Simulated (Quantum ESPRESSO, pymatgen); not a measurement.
# Lattice constants of Si: measured and computed

Silicon (space group Fd3̄m, No. 227), a = 5.431 Å, as measured (doi:10.1107/S0021889875010965). The cell and the atoms were relaxed at zero pressure with four functionals in Quantum ESPRESSO.

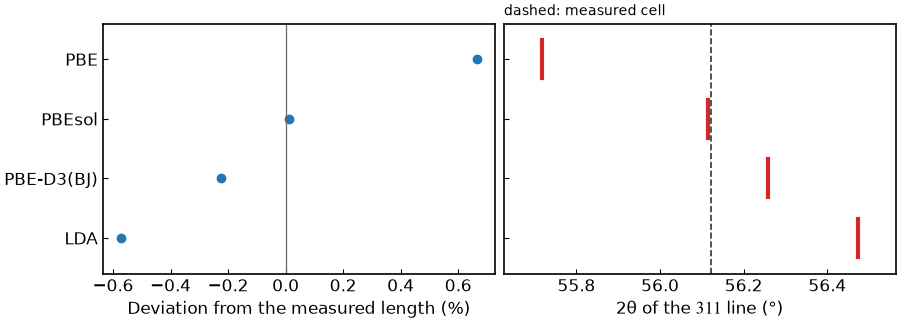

PBEsol comes closest to the measured volume (0.0 %); LDA gives the smallest cell (−1.7 %) and PBE the largest (+2.0 %). LDA, PBEsol and PBE follow in their usual order: LDA binds most strongly, PBE least. The dispersion correction in PBE-D3(BJ) makes the cell's volume 2.6 % smaller than with PBE alone. In a powder pattern that matters: with Cu Kα₁ radiation (1.5406 Å) the (311) line stands at 56.12° for the measured cell and between 55.72° and 56.47° for the computed ones, a smaller cell giving the larger angle. The computed cells leave out thermal expansion and zero-point motion, which usually make a real cell slightly larger; it was measured at 298.15 K.

| functional | a (Å) | volume (%) |
| --- | --- | --- |
| measured | 5.431 |  |
| LDA | 5.400 | −1.7 |
| PBE-D3(BJ) | 5.419 | −0.7 |
| PBEsol | 5.431 | +0.0 |
| PBE | 5.467 | +2.0 |

What the underlying runs cost (Si), on shared hosts:

| program | run | level | atoms | k-mesh | cutoff | hardware | wall time |
| --- | --- | --- | --- | --- | --- | --- | --- |
| pymatgen | X-ray powder pattern | – | – | – | – | 4 threads of Arm Neoverse V2 | 1.7 s |
| Quantum ESPRESSO's pw.x | cell relaxation | PBE | 2 | 11×11×11 | 544.2 eV | 4 MPI ranks of Arm Neoverse V2 | 6.9 s |
| Quantum ESPRESSO's pw.x | cell relaxation | PBE-D3(BJ) | 2 | 11×11×11 | 544.2 eV | 4 MPI ranks of Arm Neoverse V2 | 6.4 s |
| Quantum ESPRESSO's pw.x | cell relaxation | PBEsol | 2 | 11×11×11 | 544.2 eV | 4 MPI ranks of Arm Neoverse V2 | 5 s |
| Quantum ESPRESSO's pw.x | cell relaxation | LDA | 2 | 11×11×11 | 544.2 eV | 4 MPI ranks of Arm Neoverse V2 | 6.5 s |

[This study's Quantum ESPRESSO runs used version 7.5.]
